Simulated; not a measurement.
# AlNH (quartet): trial inputs and their diagnosis at scale of all distances = 1.514

2 inputs are run for AlNH (quartet) as typed; the log has to tell whether the result can be used and what must change.

The runs use an electronic-structure code, Gaussian basis; the settings change from run to run.

17 further runs of the same task are left out: 1 for a mislabelled method, 1 for a known fault of the program, 11 that didn't finish, 4 set aside as unsound or not needed.

## 1. The system

The geometry derives from a PBE0/def2-TZVP stationary point (not a proven minimum). All distances are scaled together.

3 atoms, charge 0, spin multiplicity 4.

Atoms are counted from 1 here; the program's logs count them from 0.

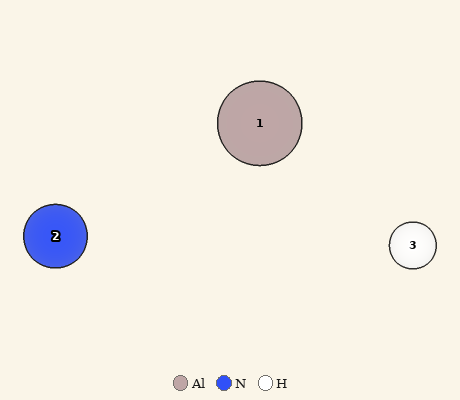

The structure; aluminium light grey, nitrogen blue, hydrogen white; atoms are numbered from 1 in the order of the file.

## 2. Try 1

The input, in.yaml:

```yaml
crystal:
  periodic: [false, false, false]
  atoms:
    - {symbol: Al, position_ang: [0.000000, -0.158462, 0.934781]}
    - {symbol: N, position_ang: [0.000000, 0.162791, -1.952671]}
    - {symbol: H, position_ang: [0.000000, 1.979663, 2.111886]}
basis:
  gaussian: {orbitals: 6-31G, point_charges: [{charge: -0.50, position_ang: [4.115, -0.524, -0.337]}]}
magnetization: {spin_polarized: false, initial_magnetization: 3}
correlation: {method: mp2, frozen_orbitals: {Al: 20}}
accuracy: high
```

Run with:

```sh
> dft run in.yaml --threads 1 --pin off --events-out ev --progress --plain --max-ram 2393MiB
```

The log of the run:

```text
Functional definition: HF
  name "HF"
  cite "Fock, Z. Phys. 61, 126 (1930) doi:10.1007/BF01340294"
  parent pbe
  exchange = exact_x
  correlation = 0
Error: "frozen_orbitals" has no count for N
```

It took 0.03 s on 1 thread of Arm Neoverse V1, shared host.

What is wrong: The run was refused. The frozen-orbital counts are incomplete or too large. Fix: leave frozen_orbitals out, or give each element a count that its core has.

## 3. Try 2

The input, in.yaml:

```yaml
crystal:
  periodic: [false, false, false]
  atoms:
    - {symbol: Al, position_ang: [0.000000, -0.158462, 0.934781]}
    - {symbol: N, position_ang: [0.000000, 0.162791, -1.952671]}
    - {symbol: H, position_ang: [0.000000, 1.979663, 2.111886]}
basis:
  gaussian: {orbitals: 6-31G}
magnetization: {spin_polarized: false, initial_magnetization: 3}
correlation: {method: fic_mrcisd_q, electrons: valence, active_space: {window: {electrons: 5, orbitals: 5}, states: [{multiplicity: 4, weights: [0]}]}}
```

Launched as before.

The log of the run:

```text
Error: set 0 asks for 1 states and needs as many positive weights; it has [0.0]
```

It took 0.03 s on 1 thread of Arm Neoverse V1, shared host.

**Diagnosis.** The run was refused. The list of states asked for (weights, spin or count) can't be met. Fix: mend what the message names.

## 4. How the runs ended

| try | level | ended | cause | time |
| --- | --- | --- | --- | --- |
| 1 | MP2 on ROHF/6-31G | refused | the frozen-orbital counts are incomplete or too large | 0.03 s |
| 2 | MRCISD+Q(5,5)/6-31G | refused | the list of states asked for (weights, spin or count) can't be met | 0.03 s |

2 refused.
